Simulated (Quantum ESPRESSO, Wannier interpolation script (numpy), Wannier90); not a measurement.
# Turning the moments of VRu, part 2 of 2

Aim: see how the Hall vector of VRu follows the direction of the moments.

Quantum ESPRESSO and Wannier90; PBE, plane waves, spinors with spin–orbit coupling; Wannier interpolation.

So far. Step 6 (Sums over the zone): On the meshes from coarse to fine the spin Hall component z:xy at 200 K reads 15, 14 and 18 (hbar/e) S/cm. The value is small, and the last step changes it by about 4. Step 7 (Self-consistent run, Quantum ESPRESSO): The largest moment ends at 0.52 μB, far under the largest typed one.

## (8) Wannier90

Level of this step: PBE plane-wave DFT on spinors with spin-orbit coupling, PseudoDojo norm-conserving fully relativistic potentials; Wannier functions (Wannier90).

Wannier90 is run for this member, with no localisation steps.

Input file w.win:

```
num_wann = 36
num_bands = 74
exclude_bands = 1-16
dis_win_max = 68.01
dis_froz_max = 24.15
dis_num_iter = 100
dis_conv_tol = 1e-7
dis_mix_ratio = 0.8
num_iter = 0
conv_tol = 1e-6
conv_window = 4
num_print_cycles = 50
guiding_centres = true
spinors = true
spn_formatted = true
write_u_matrices = true
begin projections
f=0.500000,0.500000,0.500000:s;p;d
f=0.000000,0.000000,0.000000:s;p;d
end projections
begin unit_cell_cart
ang
 2.99000000 0.00000000 0.00000000
 0.00000000 2.99000000 0.00000000
 0.00000000 0.00000000 2.99000000
end unit_cell_cart
begin atoms_frac
V 0.50000000 0.50000000 0.50000000
Ru 0.00000000 0.00000000 0.00000000
end atoms_frac
mp_grid = 5 5 5
begin kpoints
 0.0000000000 0.0000000000 0.0000000000
 0.0000000000 0.0000000000 0.2000000000
 0.0000000000 0.0000000000 0.4000000000
 ... (the rest of the uniform mesh)
end kpoints
```

Run with:

```console
$ OMP_NUM_THREADS=1 mpirun -n 8 wannier90.x w > wannier90.out
```

What it wrote:

```text
[excerpt: banners, tables of k-points and intermediate centres left out]
                                    SYSTEM
                                    ------
                              Lattice Vectors (Ang)
                    a_1     2.990000   0.000000   0.000000
                    a_2     0.000000   2.990000   0.000000
                    a_3     0.000000   0.000000   2.990000
                   Unit Cell Volume:      26.73090  (Ang^3)
                        Reciprocal-Space Vectors (Ang^-1)
                    b_1     2.101400   0.000000   0.000000
[...]
 All done: wannier90 exiting
```

Read from the output:

| Item | Value |
| --- | --- |
| gauge-invariant spread | 26.14 Å² |
| diagonal spread | 1.60e-4 Å² |
| off-diagonal spread | 19.16 Å² |
| total spread | 45.31 Å² |

Interpolated by postw90 (geninterp) along a path through the zone, the model misses the run's bands near the Fermi energy by 11 meV r.m.s. (80 meV at most).

## (9) Berry-phase sums

The same sums are made on Wannier90's model.

Input file berry.in:

```
seed = w
model = wannier90
reduce_mesh = true
fermi_energy = 21.15076
temperature = 200
threads = 8
electrons = 13
moments = 0.301 0.301 0.301  -0.044 -0.044 -0.044
meshes = 35 35 35  70 70 70  105 105 105
outer_window = 12.89 68.01
frozen_window = 12.89 24.15
broadening = 0.2
plane = -0.5 -0.0 -0.5  1 0 0  0 0 1
plane_points = 61
node_window = 0.2
node_mesh = 14
```

Run with:

```console
$ python berry.py berry.in
```

What it wrote:

```text
Wannier interpolation of Berry-phase quantities

 bands 74, functions 36, k-points 125 (5 5 5), neighbours 6
 states in the outer window: 68 to 73; frozen: 20 to 22
 subspace: Omega_I = 26.1428 A^2 [...]; least singular value of the projections 1.14e-01; [...]; share on the trial orbitals 0.9897
 total spread 45.3070 A^2
   n      centre (A)                     spread (A^2)
   1    1.4950    1.4950    1.4950     1.8860
   2    1.4950    1.4950    1.4950     1.9102
   3    1.4950    1.4950    1.4950     1.8156
   4    1.4950    1.4950    1.4950     1.8330
   5    1.4950    1.4950    1.4950     1.8157
   6    1.4950    1.4950    1.4950     1.8329
[...]
sums are averaged over 12 operations of the point group (6 with time reversal)
 Fermi level of the model for 13 electrons at 200 K: 21.1715 eV (+21 meV from the typed one)
 model ready after 10 s

 anomalous Hall conductivity at the Fermi level (S/cm)
   mesh            T = 0: yz          zx          xy    |  T: yz          zx          xy       seconds   points summed
   35   35   35        -76.9       -76.9       -76.9  |      -142.2      -142.2      -142.2      15.3     42875
   70   70   70       -148.1      -148.1      -148.1  |      -159.6      -159.6      -159.6      13.0     36000
  105  105  105        -19.9       -19.9       -19.9  |      -171.7      -171.7      -171.7      40.1    111375
 mesh 35 35 35: spin Hall z:xy x:yz y:zx    -205.0    -205.0    -205.0; orbital    4475.9    4475.9    4475.9; Nernst  -0.760  -0.760  -0.760
 mesh 70 70 70: spin Hall z:xy x:yz y:zx    -231.0    -231.0    -231.0; orbital    4478.2    4478.2    4478.2; Nernst  -0.880  -0.880  -0.880
 mesh 105 105 105: spin Hall z:xy x:yz y:zx    -211.5    -211.5    -211.5; orbital    4484.7    4484.7    4484.7; Nernst  -0.788  -0.788  -0.788
 largest part removed by the averaging on the shifted mesh 35 35 35 (noise of model and mesh): ahc 60, shc 89, ohc 38

 at the Fermi level, T = 200 K: states below 13.000, density of states 2.684 /eV a cell
 anomalous Nernst conductivity yz zx xy (A/(m K)):    -0.788    -0.788    -0.788
 plasma energies xx yy zz (eV):    6.240    6.240    6.240
 spin moment of the model (muB):    0.330    0.330    0.330
 orbital moment about the atoms (muB):  -0.0057  -0.0057  -0.0057
 spin Hall conductivity ((hbar/e) S/cm); rows current, columns field
   x         0.0      102.5     -102.5
           -82.2       33.3     -211.5
            82.2      211.5      -33.3
   y       -33.3       82.2      211.5
          -102.5        0.0      102.5
          -211.5      -82.2       33.3
   z        33.3     -211.5      -82.2
           211.5      -33.3       82.2
           102.5     -102.5        0.0
 orbital (atom-centred) Hall conductivity ((hbar/e) S/cm); rows current, columns field
   x         0.0       32.5      -32.5
           -10.6        8.7     4484.7
            10.6    -4484.7       -8.7
   y        -8.7       10.6    -4484.7
           -32.5        0.0       32.5
          4484.7      -10.6        8.7
   z         8.7     4484.7      -10.6
         -4484.7       -8.7       10.6
            32.5      -32.5        0.0
[...]
curvature map on 61 x 61 points: largest |Omega| x y z (A^2)      427.0      125.9      427.0

 touching points of neighbouring bands within 0.2 eV: 40 found (14 s; the search isn't exhaustive)
    k (fractional)              lower band  E-EF (eV)  Chern number
   0.0875   0.0875  -0.4114       16       0.183 line or unresolved
  -0.4114   0.0875   0.0875       16       0.183 line or unresolved
   0.0875  -0.4114   0.0875       16       0.183 line or unresolved
  -0.4753   0.0285  -0.4753        9      -0.021 line or unresolved
   0.0285  -0.4753  -0.4753        9      -0.021 line or unresolved
  -0.4753  -0.4753   0.0285        9      -0.021 line or unresolved
  -0.2213   0.1072  -0.4998       13      -0.197       -1
   0.1072  -0.4998  -0.2213       13      -0.197 line or unresolved
   0.1072  -0.2213  -0.4998       13      -0.197       -1
  -0.2213  -0.4998   0.1072       13      -0.197 line or unresolved
  -0.4998   0.1072  -0.2213       13      -0.197 line or unresolved
  -0.4998  -0.2213   0.1072       13      -0.197 line or unresolved
   0.1463   0.3757  -0.0084       16       0.158 line or unresolved
   0.1463  -0.0084   0.3757       16       0.158 line or unresolved
   0.3757  -0.0084   0.1463       16       0.158 line or unresolved
  -0.0084   0.3757   0.1463       16       0.158 line or unresolved
   0.3757   0.1463  -0.0084       16       0.158 line or unresolved
  -0.0084   0.1463   0.3757       16       0.158 line or unresolved
   0.0440   0.2468  -0.2954       14       0.132 line or unresolved
  -0.2954   0.0440   0.2468       14       0.132 line or unresolved
  -0.2954   0.2468   0.0440       14       0.132 line or unresolved
   0.0440  -0.2954   0.2468       14       0.132 line or unresolved
   0.2468  -0.2954   0.0440       14       0.132 line or unresolved
   0.2468   0.0440  -0.2954       14       0.132 line or unresolved
  -0.2994   0.2501   0.0490       14       0.140 line or unresolved
   0.0490  -0.2994   0.2501       14       0.140 line or unresolved
   0.2501  -0.2994   0.0490       14       0.140 line or unresolved
   0.2501   0.0490  -0.2994       14       0.140 line or unresolved
  -0.2994   0.0490   0.2501       14       0.140 line or unresolved
   0.0490   0.2501  -0.2994       14       0.140 line or unresolved
   0.1732   0.0003   0.1732       13       0.152 line or unresolved
   0.0003   0.1732   0.1732       13       0.152 line or unresolved
   0.1732   0.1732   0.0003       13       0.152 line or unresolved
   0.3340  -0.1671  -0.0557       14      -0.149 line or unresolved
  -0.1671   0.3340  -0.0557       14      -0.149 line or unresolved
  -0.0557   0.3340  -0.1671       14      -0.149 line or unresolved
  -0.1671  -0.0557   0.3340       14      -0.149 line or unresolved
  -0.0557  -0.1671   0.3340       14      -0.149 line or unresolved
   0.3340  -0.0557  -0.1671       14      -0.149 line or unresolved
  -0.0284  -0.2549  -0.2549       14       0.158 line or unresolved

 done after 100 s
```

The job ended after 1.7 min (8 threads; peak memory 0.61 GiB; 10 min of CPU time).

Counting electrons on the dense mesh moves the Fermi energy by +21 meV from the typed one; the mesh and smearing of the self-consistent run and the miss of the model all enter. All sums of the script use the moved value.

The model follows the run's bands within 1.5 eV of the Fermi energy to 11 meV r.m.s. and 80 meV at worst, inside the 50 and 400 meV that were set as limits.

On the meshes from coarse to fine the Hall conductivity along the spin axis at 200 K reads -246, -276 and -297 S/cm. The last step changes it by about 7 %, in the same direction as the step before and not much less, so it is still drifting.

T = 200 K, mesh [105, 105, 105]. The anomalous Hall conductivity, yz = zx = xy by shift of the Fermi energy, zero at the neutral filling:

| shift of the Fermi energy (eV) | anomalous Hall conductivity, yz = zx = xy (S/cm) |
| --- | --- |
| -1.50 | 30.3 |
| -1.25 | 2.4 |
| -1.00 | -10.7 |
| -0.75 | -3 |
| -0.50 | 64.3 |
| -0.25 | -55 |
| 0.00 | -172 |
| 0.25 | -41.2 |
| 0.50 | -140 |
| 0.75 | 293 |
| 1.00 | -326 |
| 1.25 | 343 |
| 1.50 | -39 |

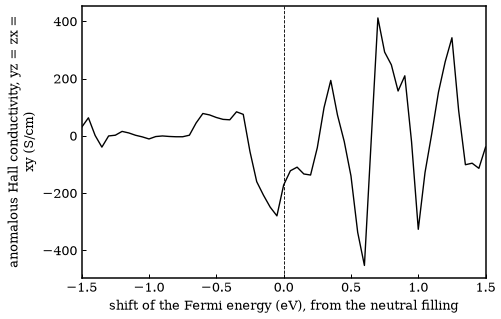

Anomalous Hall conductivity, yz = zx = xy against shift of the Fermi energy.

## (10) Side by side

| run | Hall conductivity along the spin axis (S/cm) | miss along the path near the Fermi energy, r.m.s. (eV) | Hall vector (S/cm) |
| --- | --- | --- | --- |
| spin along (0.00, 0.00, 1.00) | -292 | 0.0108 | (0, 0, -292) |
| spin along (0.58, 0.58, 0.58) | -297 | 0.0111 | (-172, -172, -172) |

## (11) Outcome

```yaml
hall_conductivity_along_the_spin_axis_spin_along_0p00_0p00_1p00: -292 S/cm, in doubt
hall_conductivity_along_the_spin_axis_spin_along_0p58_0p58_0p58: -297 S/cm
```

The part along the spin axis is -292 and -297 S/cm for the axes in turn; the spread, 5, is no larger than the last mesh step of the sums (45), so no anisotropy is resolved. In doubt for spin along (0.00, 0.00, 1.00): the Hall value (not converged in the mesh) and the spin Hall value (on the coarsest mesh the averaging over the point group removed a part that isn't small against it). The free energies of the axes agree within 0.05 meV a cell, too close to name an easy axis. Only the intrinsic part is computed; wherever there are carriers, scattering adds side-jump and skew parts of either sign. The moments ended far under the typed ones, so the state and its Hall response may hang strongly on the settings.

[Logs and program files are shortened in this print: banners, set-up blocks, solver, clock and traceback lines can be left out without a mark of their own.]

[Logs are printed without paths, hosts, clocks, repeated set-up lines and the standing remarks that a program may print on its own settings, such as how far it seeks lower states.]

[Hosts, paths, dates, database ids (printed as entryN), source tags and the programs' standing remarks are cut or masked in the printed files.]

[Where a cell is said to come from a database of computed structures, the database is the Materials Project.]

[Lattice constants of own cells that a recipe calls measured were typed without a cited source.]

[This study's Quantum ESPRESSO runs used version 7.5.]
